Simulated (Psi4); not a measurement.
# HSE06/def2-SVP run of C3H6O (propylene oxide)

What is the energy change on altering one bond length of C3H6O (propylene oxide) at HSE06/def2-SVP? 

The calculation is run with Psi4 1.11.

1 further run of the same task is left out (set aside as unsound or not needed).

**Measured values to compare with.**

From NIST CCCBDB, for the gas: dipole moment 2.01 D.

The results are compared with them further down.

## Step 1: The molecule

C3H6O has 10 atoms, charge 0, and is taken as a singlet. SMILES: `CC1CO1`. The shape is that of a PBE0-D4/def2-TZVP optimisation.

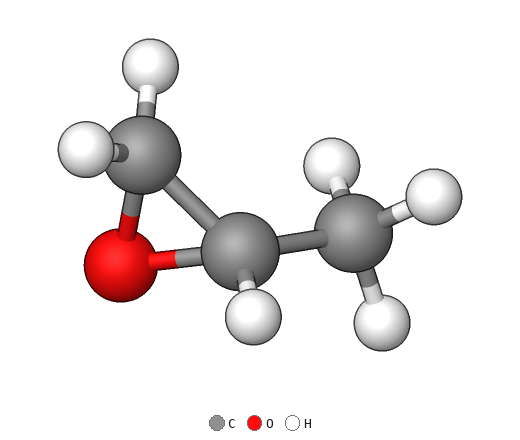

The structure, seen from a chosen angle (carbon grey, oxygen red, hydrogen white).

## Step 2: Energy and forces at HSE06/def2-SVP

Contents of input.dat:

```
memory 1600 MB

molecule {
  0 1
  C
  C 1 1.495183
  C 2 1.458886 1 122.20106
  O 3 1.418226 2 59.13745 1 103.93334
  H 1 1.091447 2 110.5205 4 43.24521
  H 1 1.093153 5 108.69779 2 -121.49635
  H 1 1.092782 5 108.30038 6 -117.09148
  H 2 1.089949 4 113.33883 3 108.58394
  H 3 1.088005 4 115.27681 2 110.06305
  H 3 1.087276 9 115.4942 4 -138.57538
  symmetry c1
}

set globals {
  basis                def2-SVP
  puream               true
  e_convergence        1e-09
  d_convergence        1e-08
  scf_type             pk
  dft_radial_points    99
  dft_spherical_points 590
}

e_tot, wfn = gradient('hse06', return_wfn=True)
oeprop(wfn, 'QUADRUPOLE', 'WIBERG_LOWDIN_INDICES', 'DIPOLE')
```

The run is started by

```sh
$ psi4 -i input.dat -o output.dat -n 1
```

output.dat (excerpt; [...] marks lines left out):

```text
[...]
  Running in c1 symmetry.
[...]
  Nuclear repulsion =  125.391482930400130
[...]
  Multiplicity = 1
[...]
  Nalpha       = 16
  Nbeta        = 16
[...]
    Number of basis functions: 86
[...]
   @RKS iter   1:  -192.51267317542772   -7.50715e-02   7.79891e-03 DIIS/ADIIS
[...]
   @RKS iter  11:  -192.75819021378385   -1.63993e-11   3.32344e-09 DIIS
[...]
    Orbital Energies [Eh]
    ---------------------
    Doubly Occupied:
       1A    -19.199663     2A    -10.270110     3A    -10.263546
       4A    -10.216919     5A     -1.080691     6A     -0.747180
       7A     -0.655146     8A     -0.593415     9A     -0.509976
      10A     -0.469574    11A     -0.426813    12A     -0.402297
      13A     -0.374999    14A     -0.364419    15A     -0.298409
      16A     -0.264422
[...]
  @RKS Final Energy:  -192.75819021378385
   => Energetics <=
    Nuclear Repulsion Energy =            125.3914829304001302
    One-Electron Energy =                -508.9488614725946718
    Two-Electron Energy =                 211.7077365147897865
    DFT Exchange-Correlation Energy =     -20.9085481863790683
    Empirical Dispersion Energy =           0.0000000000000000
    VV10 Nonlocal Energy =                  0.0000000000000000
    Total Energy =                       -192.7581902137838483
[...]
  -Total Gradient:
     Atom            X                  Y                   Z
    ------   -----------------  -----------------  -----------------
       1        0.000738334391    -0.000305925996    -0.003483412646
       2       -0.006444702962     0.003677978821     0.000173203283
       3       -0.007254062700    -0.005451943778     0.001130585473
       4        0.006087542780     0.000941757257     0.001665959528
       5       -0.002379800732     0.004508064671     0.002112237811
       6        0.004970498345    -0.000561525442     0.002338445592
       7       -0.002919120602    -0.004067269543     0.002049812454
       8        0.003161785493    -0.005732376386    -0.002592187157
       9        0.000583517913     0.006400739939     0.002928612531
      10        0.003461317359     0.000590494813    -0.006324553256
[...]
 Multipole Moments:
 ------------------------------------------------------------------------------------
     Multipole            Electronic (a.u.)      Nuclear  (a.u.)        Total (a.u.)
 ------------------------------------------------------------------------------------
 L = 1.  Multiply by 2.5417464519 to convert [e a0] to [Debye]
 Dipole X            :          1.8192482           -2.5460985           -0.7268503
 Dipole Y            :         -0.0711323            0.0130041           -0.0581282
 Dipole Z            :          2.5282652           -2.7840482           -0.2557831
 Magnitude           :                                                    0.7727323
 L = 2.  Multiply by 1.3450342976 to convert [e a0^2] to [Debye ang]
 Quadrupole XX       :        -58.7220274           38.7617286          -19.9602988
 Quadrupole XY       :          1.9348341           -1.9992910           -0.0644569
[...]
```

Wall time 63 s (1 thread of Intel Xeon at 2.70GHz, shared host); peak memory 1 GiB.

## Step 3: The distorted shape at the same level

Contents of input.json:

```json
{
  "schema_name": "qcschema_input",
  "schema_version": 1,
  "molecule": {
    "schema_name": "qcschema_molecule",
    "schema_version": 2,
    "symbols": ["C", "C", "C", "O", "H", "H", "H", "H", "H", "H"],
    "geometry": [-1.17962941, 0.90495016, -2.64931666, -0.72987459, -0.29880538, -0.13295735, -2.61128592, -0.23946798, 1.88130173, -2.20272713, -2.46613228, 0.44681062, -3.20050253, 1.01738886, -3.04615914, -0.38915697, 2.81300662, -2.69221344, -0.28352128, -0.19071305, -4.15297174, 2.82060521, -0.62058606, 0.88476977, -4.40558088, 0.70577302, 1.54322972, -2.02017959, -0.33811169, 3.8466169],
    "molecular_charge": 0,
    "molecular_multiplicity": 1,
    "fix_symmetry": "c1",
    "fix_com": true,
    "fix_orientation": true
  },
  "driver": "gradient",
  "model": {
    "method": "hse06",
    "basis": "def2-SVP"
  },
  "keywords": {
    "puream": true,
    "e_convergence": 1e-09,
    "d_convergence": 1e-08,
    "scf_type": "pk",
    "dft_radial_points": 99,
    "dft_spherical_points": 590
  }
}
```

The run is started by

```sh
$ psi4 --qcschema input.json -n 1 --memory 1600MB
```

stdout (excerpt; [...] marks lines left out):

```text
[...]
  Running in c1 symmetry.
[...]
  Nuclear repulsion =  122.659900025322600
[...]
  Multiplicity = 1
[...]
  Nalpha       = 16
  Nbeta        = 16
[...]
    Number of basis functions: 86
[...]
   @RKS iter   1:  -192.29655586252284   -8.01722e-02   8.57243e-03 DIIS/ADIIS
[...]
   @RKS iter  13:  -192.63661890438453   -6.99174e-12   1.28212e-09 DIIS
[...]
  @RKS Final Energy:  -192.63661890438453
   => Energetics <=
    Nuclear Repulsion Energy =            122.6599000253225995
    One-Electron Energy =                -503.0350001961645603
    Two-Electron Energy =                 208.5024587625908339
    DFT Exchange-Correlation Energy =     -20.7639774961334105
    Empirical Dispersion Energy =           0.0000000000000000
    VV10 Nonlocal Energy =                  0.0000000000000000
    Total Energy =                       -192.6366189043845338
[...]
 Multipole Moments:
 ------------------------------------------------------------------------------------
     Multipole            Electronic (a.u.)      Nuclear  (a.u.)        Total (a.u.)
 ------------------------------------------------------------------------------------
 L = 1.  Multiply by 2.5417464519 to convert [e a0] to [Debye]
 Dipole X            :         51.8445675          -52.2248926           -0.3803251
 Dipole Y            :         14.8903215          -14.1422397            0.7480817
 Dipole Z            :          5.3388520           -5.4480767           -0.1092246
 Magnitude           :                                                    0.8462881
[...]
  -Total Gradient:
     Atom            X                  Y                   Z
    ------   -----------------  -----------------  -----------------
       1       -0.020067555995     0.003198402095    -0.003252188880
       2       -0.022938940530     0.028727610176    -0.020652849715
       3       -0.012454634771     0.001241275482    -0.004181910997
       4       -0.021289588983    -0.020462930920     0.011283426076
       5        0.007236652539     0.001376536908    -0.001856168380
       6       -0.002032562991    -0.003985132191    -0.000124933497
       7       -0.001599040314     0.002240750444     0.004000716709
       8        0.068238789643    -0.007987204599     0.020385545934
       9        0.006790507860    -0.003922048326     0.000707107239
      10       -0.001881838223    -0.000422226677    -0.006306728609
[...]
```

Run time: 71 s. Hardware: 1 thread of Intel Xeon at 2.70GHz, shared host; peak memory 0.99 GiB.

## Step 4: Outcome

Level: HSE06/def2-SVP.

| quantity | value |
| --- | --- |
| first shape: total energy | -192.75819 Eh |
| first shape: dipole moment | 1.96 D |
| first shape: HOMO energy | -7.20 eV |
| first shape: LUMO energy | 1.82 eV |
| first shape: HOMO–LUMO gap | 9.02 eV |
| first shape: largest force on an atom | 0.470 eV/Å |
| distorted shape: total energy | -192.63662 Eh |
| distorted shape: dipole moment | 2.15 D |
| distorted shape: HOMO energy | -6.89 eV |
| distorted shape: LUMO energy | -1.92 eV |
| distorted shape: HOMO–LUMO gap | 4.98 eV |
| distorted shape: largest force on an atom | 3.685 eV/Å |
| energy change with the C2–H8 bond stretched from 1.090 to 1.962 Å | 3.308 eV |

What this shows: With the C2–H8 bond stretched from 1.090 to 1.962 Å the energy rises by 3.31 eV (319 kJ/mol). The first shape isn't relaxed at this level, so the change isn't measured from a minimum. A restricted reference can't describe the breaking bond well at this length. The largest force (first shape) is 0.47 eV/Å: the shape isn't a stationary point for this species at this level. The measured dipole moment is 2.01 D (NIST CCCBDB); the computed value is 0.05 D (2.3 %) too low.
